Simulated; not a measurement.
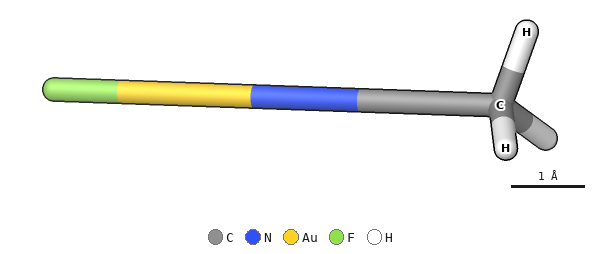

Figure 1. The structure as given in the input (stick view, seen at a tilt). Sticks mark near contacts. Bond lengths as drawn: Au–F 1.92 Å, Au–N 1.93 Å, C–C 1.44 Å, C–H 1.09 Å and C–N 1.15 Å.

## Run report: C$_{2}$H$_{3}$AuFN, molecular dynamics (part 1 of 2)

System: C$_{2}$H$_{3}$AuFN, SMILES CC#[N+][Au-][F].
Method: RKS revPBE/def2-SVP.

The geometry comes from this level: PBE0-D4/def2-TZVP. Figures and captions count atoms from 1; the log counts them from 0 in places.

## The program's output
```
Functional definition: revPBE
  name "revPBE"
  cite "Zhang & Yang, Phys. Rev. Lett. 80, 890 (1998) doi:10.1103/PhysRevLett.80.890"
  cite "Perdew, Burke & Ernzerhof, Phys. Rev. Lett. 77, 3865 (1996) doi:10.1103/PhysRevLett.77.3865"
  parameter kappa = 1.245
  parameter beta = 0.06672455060314922
  exchange = pbe_x(kappa = kappa, mu = beta*pi^2/3)
  correlation = pbe_c(beta = beta)
1130 factors; their error is unknown
mean field evaluation 1: about -10011.7710 eV, gradient 5.9e1 eV
mean field evaluation 2: about -9958.4186 eV, gradient 1.8e2 eV
mean field evaluation 4: about -10018.6556 eV, gradient 1.7e1 eV
mean field evaluation 8: about -10019.1868 eV, gradient 1.6e-1 eV
mean field evaluation 16: about -10019.1438 eV, gradient 2.7e-3 eV
mean field -10019.14378584 eV, -368.1967429102 hartree, gradient 1.7e-5 eV, S^2 0.000000; 0 other end points of the search recorded, 0 dependent functions left out
the calculation of the forces begins
reference -10019.14384168 eV, -368.1967449622 hartree; 25, 25 occupied and 78, 78 virtual orbitals, 1130 factors
md step     0: t =     0.00 fs  T =   875.0 K  F+E_penalty+E_count = -10019.14378584 eV  E_kin = 0.904820 eV  (29 SCF iters)
these checks for a lower state are left out or cut short: starts, cluster_reference, orbital_swaps, neighbouring_geometries, increment
1130 factors; their error is unknown
mean field -10019.07024278 eV, -368.1940402524 hartree, gradient 8.1e-6 eV, S^2 0.000000; 0 other end points of the search recorded, 0 dependent functions left out
[... from here on the field's lines of each further geometry are left out, up to the last ...]
md step     1: t =     1.00 fs  T =   799.7 K  F+E_penalty+E_count = -10019.07024278 eV  E_kin = 0.827000 eV  (31 SCF iters)
md step     2: t =     2.00 fs  T =   643.4 K  F+E_penalty+E_count = -10018.96594419 eV  E_kin = 0.665367 eV  (32 SCF iters)
md step     3: t =     3.00 fs  T =   553.2 K  F+E_penalty+E_count = -10018.94433058 eV  E_kin = 0.572065 eV  (32 SCF iters)
md step     4: t =     4.00 fs  T =   527.0 K  F+E_penalty+E_count = -10018.93891420 eV  E_kin = 0.544959 eV  (31 SCF iters)
md step     5: t =     5.00 fs  T =   525.4 K  F+E_penalty+E_count = -10018.87354468 eV  E_kin = 0.543284 eV  (33 SCF iters)
md step     6: t =     6.00 fs  T =   442.2 K  F+E_penalty+E_count = -10018.77195219 eV  E_kin = 0.457273 eV  (33 SCF iters)
md step     7: t =     7.00 fs  T =   390.5 K  F+E_penalty+E_count = -10018.68591960 eV  E_kin = 0.403856 eV  (33 SCF iters)
md step     8: t =     8.00 fs  T =   416.0 K  F+E_penalty+E_count = -10018.67531838 eV  E_kin = 0.430196 eV  (33 SCF iters)
md step     9: t =     9.00 fs  T =   472.1 K  F+E_penalty+E_count = -10018.74674016 eV  E_kin = 0.488145 eV  (33 SCF iters)
md step    10: t =    10.00 fs  T =   574.0 K  F+E_penalty+E_count = -10018.83698001 eV  E_kin = 0.593612 eV  (33 SCF iters)
md step    11: t =    11.00 fs  T =   645.5 K  F+E_penalty+E_count = -10018.86700954 eV  E_kin = 0.667549 eV  (33 SCF iters)
md step    12: t =    12.00 fs  T =   554.7 K  F+E_penalty+E_count = -10018.79954467 eV  E_kin = 0.573628 eV  (33 SCF iters)
md step    13: t =    13.00 fs  T =   473.7 K  F+E_penalty+E_count = -10018.74722318 eV  E_kin = 0.489894 eV  (32 SCF iters)
md step    14: t =    14.00 fs  T =   591.3 K  F+E_penalty+E_count = -10018.83353806 eV  E_kin = 0.611478 eV  (32 SCF iters)
md step    15: t =    15.00 fs  T =   679.4 K  F+E_penalty+E_count = -10018.93257037 eV  E_kin = 0.702523 eV  (32 SCF iters)
md step    16: t =    16.00 fs  T =   650.7 K  F+E_penalty+E_count = -10018.92397700 eV  E_kin = 0.672840 eV  (33 SCF iters)
md step    17: t =    17.00 fs  T =   578.6 K  F+E_penalty+E_count = -10018.84852815 eV  E_kin = 0.598274 eV  (34 SCF iters)
md step    18: t =    18.00 fs  T =   518.1 K  F+E_penalty+E_count = -10018.77134269 eV  E_kin = 0.535719 eV  (33 SCF iters)
md step    19: t =    19.00 fs  T =   488.2 K  F+E_penalty+E_count = -10018.72491461 eV  E_kin = 0.504859 eV  (33 SCF iters)
the calculation of the forces begins
reference -10018.73961691 eV, -368.1818899757 hartree; 25, 25 occupied and 78, 78 virtual orbitals, 1130 factors
1130 factors; their error is unknown
mean field evaluation 192: about -10018.7372 eV, gradient 4.8e0 eV
mean field -10018.73956059 eV, -368.1818879060 hartree, gradient 1.1e-5 eV, S^2 0.000000; 1 other end points of the search recorded, 0 dependent functions left out
the calculation of the forces begins
reference -10018.73961691 eV, -368.1818899757 hartree; 25, 25 occupied and 78, 78 virtual orbitals, 1130 factors
md step    20: t =    20.00 fs  T =   529.0 K  F+E_penalty+E_count = -10018.73956059 eV  E_kin = 0.547031 eV  (34 SCF iters)
```

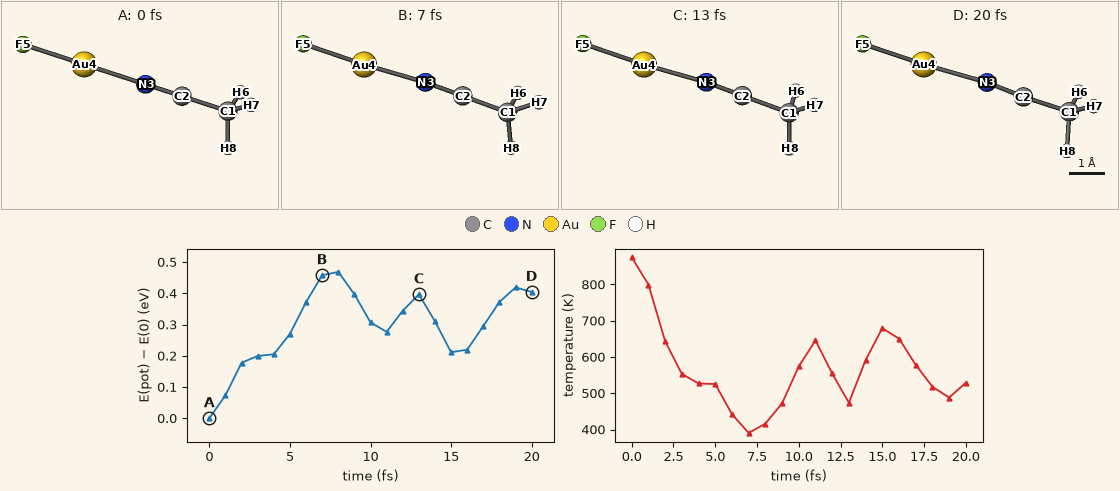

Figure 2. Frames of the molecular dynamics (ball-and-stick, seen at a tilt) above the curves, on which the letters mark them. The trajectory kept here has 21 frames over 20 fs. The temperature starts at 875 K, ranges from 391 to 875 K and averages 571 K over the second half. The potential energy ends 0.404 eV above its first value. After an unweighted best fit of the last frame on the first, the root-mean-square displacement is 0.09 Å.

```
Total energy: -10018.73961691 eV, -368.1818899757 hartree
Atom 0 at    -1.356435     0.060521    -1.170651 Å, force     2.372213    -4.208422    -1.416451 eV/Å
Atom 1 at    -0.177619    -0.079492    -0.288094 Å, force     0.117849     0.418931     0.015486 eV/Å
Atom 2 at     0.764982    -0.094364     0.416674 Å, force    -1.088815     0.177712     0.094099 eV/Å
Atom 3 at     2.108186    -0.107612     1.805586 Å, force     1.354206    -0.453861    -0.129981 eV/Å
Atom 4 at     3.690979    -0.275808     2.974195 Å, force    -0.739089     0.222430    -0.060458 eV/Å
Atom 5 at    -1.670888     1.074460    -1.172410 Å, force    -0.957480     1.351867    -0.174237 eV/Å
Atom 6 at    -0.950393    -0.347980    -2.243733 Å, force    -1.028812     1.261230     1.891273 eV/Å
Atom 7 at    -2.055795    -0.781794    -0.850274 Å, force    -0.030072     1.230113    -0.219731 eV/Å
Dipole moment:    -1.502432     0.070524    -1.249866 e Å
```

## Trajectory as extended XYZ (Å, eV, eV/Å), 21 frames, from step=0 to step=20
```
8
Properties=species:S:1:pos:R:3:forces:R:3 step=0 time_fs=0.0 energy=-10019.14379 temperature=875.0
C    -1.3315    0.0771   -1.1074    0.1433  -0.0083   0.1191
C    -0.2233    0.0131   -0.1858   -2.1538   0.1245  -1.7913
N     0.6562   -0.0377    0.5457    2.3709  -0.1370   1.9719
Au    2.1360   -0.1236    1.7765   -0.0379   0.0021  -0.0315
F     3.6108   -0.2093    3.0034    0.2811  -0.0162   0.2338
H    -1.4516    1.0987   -1.4721   -0.1143   0.5429  -0.2350
H    -1.1471   -0.5852   -1.9551    0.0467  -0.3471  -0.4903
H    -2.2495   -0.2330   -0.6052   -0.5360  -0.1609   0.2233
8
Properties=species:S:1:pos:R:3:forces:R:3 step=1 time_fs=1.0 energy=-10019.07024 temperature=799.7
C    -1.3260    0.0623   -1.1111   -0.2780   2.5027   1.0182
C    -0.2224    0.0165   -0.1898   -1.4008  -0.0982  -1.1649
N     0.6685   -0.0389    0.5387    1.5590  -0.0580   1.3775
Au    2.1348   -0.1231    1.7778    0.0614  -0.0078  -0.0505
F     3.6138   -0.2116    2.9989    0.2633  -0.0128   0.2595
H    -1.4768    1.1264   -1.4438    0.1246  -0.3539   0.0610
H    -1.1538   -0.5100   -1.9664    0.4253  -1.4979  -1.9725
H    -2.2581   -0.2167   -0.6401   -0.7548  -0.4740   0.4717
8
Properties=species:S:1:pos:R:3:forces:R:3 step=2 time_fs=2.0 energy=-10018.96594 temperature=643.4
C    -1.3222    0.0498   -1.1146   -0.8055   3.9104   1.5342
C    -0.2229    0.0209   -0.1942   -0.4460  -0.3129  -0.4158
N     0.6818   -0.0410    0.5324    0.5221   0.0398   0.6187
Au    2.1336   -0.1225    1.7789    0.1874  -0.0246  -0.0456
F     3.6172   -0.2142    2.9949    0.2328  -0.0068   0.2746
H    -1.5021    1.1515   -1.4198    0.3443  -1.0291   0.2436
H    -1.1556   -0.4501   -1.9945    0.6115  -1.9194  -2.7053
H    -2.2742   -0.2030   -0.6664   -0.6466  -0.6574   0.4955
8
Properties=species:S:1:pos:R:3:forces:R:3 step=3 time_fs=3.0 energy=-10018.94433 temperature=553.2
C    -1.3192    0.0400   -1.1158   -1.1863   4.0208   0.7231
C    -0.2228    0.0239   -0.1982    0.2882  -0.4922   0.1569
N     0.6937   -0.0440    0.5262   -0.2882   0.1262   0.0503
Au    2.1323   -0.1222    1.7801    0.3100  -0.0455  -0.0372
F     3.6205   -0.2175    2.9916    0.1965   0.0016   0.2829
H    -1.5222    1.1710   -1.3944    0.5002  -1.4507   0.3126
H    -1.1487   -0.4113   -2.0440    0.4781  -1.4199  -1.8734
H    -2.2945   -0.1967   -0.6862   -0.2985  -0.7403   0.3847
8
Properties=species:S:1:pos:R:3:forces:R:3 step=4 time_fs=4.0 energy=-10018.93891 temperature=527.0
C    -1.3174    0.0333   -1.1150   -1.3918   3.5177  -0.7989
C    -0.2216    0.0263   -0.2023    0.8862  -0.6549   0.6288
N     0.7046   -0.0470    0.5204   -0.9485   0.2044  -0.4012
Au    2.1309   -0.1217    1.7814    0.4404  -0.0690  -0.0155
F     3.6240   -0.2215    2.9893    0.1467   0.0118   0.2782
H    -1.5370    1.1799   -1.3632    0.5796  -1.6024   0.2618
H    -1.1379   -0.3899   -2.1068    0.1808  -0.6318  -0.2030
H    -2.3140   -0.1978   -0.7000    0.1066  -0.7758   0.2499
8
Properties=species:S:1:pos:R:3:forces:R:3 step=5 time_fs=5.0 energy=-10018.87355 temperature=525.4
C    -1.3162    0.0290   -1.1140   -1.5690   2.9213  -2.0446
C    -0.2212    0.0284   -0.2066    1.6387  -0.8246   1.1881
N     0.7165   -0.0484    0.5150   -1.7361   0.2829  -0.9418
Au    2.1293   -0.1210    1.7830    0.6171  -0.0883   0.0460
F     3.6286   -0.2257    2.9887    0.0633   0.0219   0.2466
H    -1.5461    1.1745   -1.3277    0.5785  -1.4684   0.1201
H    -1.1312   -0.3768   -2.1701   -0.0593  -0.0563   1.2529
H    -2.3296   -0.2046   -0.7093    0.4668  -0.7885   0.1327
8
Properties=species:S:1:pos:R:3:forces:R:3 step=6 time_fs=6.0 energy=-10018.77195 temperature=442.2
C    -1.3150    0.0253   -1.1142   -1.6994   2.2713  -2.7601
C    -0.2219    0.0286   -0.2114    2.4491  -0.9748   1.7584
N     0.7275   -0.0489    0.5094   -2.5062   0.3465  -1.4578
Au    2.1277   -0.1204    1.7848    0.7807  -0.1021   0.1011
F     3.6336   -0.2300    2.9881   -0.0211   0.0306   0.2134
H    -1.5490    1.1537   -1.2925    0.4851  -1.0265  -0.0713
H    -1.1243   -0.3655   -2.2245   -0.2167   0.2480   2.1980
H    -2.3379   -0.2180   -0.7122    0.7286  -0.7929   0.0183
8
Properties=species:S:1:pos:R:3:forces:R:3 step=7 time_fs=7.0 energy=-10018.68592 temperature=390.5
C    -1.3148    0.0210   -1.1161   -1.6231   1.4774  -2.9839
C    -0.2222    0.0266   -0.2156    2.9950  -1.0874   2.1068
N     0.7361   -0.0505    0.5032   -3.0105   0.3893  -1.7640
Au    2.1261   -0.1196    1.7866    0.8998  -0.1188   0.1253
F     3.6382   -0.2342    2.9869   -0.0883   0.0406   0.1919
H    -1.5470    1.1202   -1.2627    0.2893  -0.2320  -0.2702
H    -1.1149   -0.3507   -2.2624   -0.3241   0.3328   2.6787
H    -2.3389   -0.2364   -0.7105    0.8620  -0.8020  -0.0845
8
Properties=species:S:1:pos:R:3:forces:R:3 step=8 time_fs=8.0 energy=-10018.67532 temperature=416.0
C    -1.3159    0.0175   -1.1204   -1.2104   0.5601  -2.7186
C    -0.2192    0.0237   -0.2181    2.9232  -1.1635   1.9749
N     0.7418   -0.0528    0.4963   -3.0197   0.4021  -1.6958
Au    2.1244   -0.1185    1.7886    1.0018  -0.1398   0.1394
F     3.6434   -0.2377    2.9864   -0.1664   0.0535   0.1591
H    -1.5419    1.0837   -1.2353   -0.0036   0.8555  -0.4471
H    -1.1103   -0.3276   -2.2741   -0.3365   0.2489   2.6927
H    -2.3313   -0.2610   -0.7128    0.8115  -0.8168  -0.1046
```

Run time: the run behind this (8 atoms in its input) took 17 s on 4 threads of AMD EPYC 7B13. The command was `dft run in.yaml --threads 4 --pin off --events-out ev --progress --plain --max-ram 10444MiB`. The host was shared, and the program was a development build.
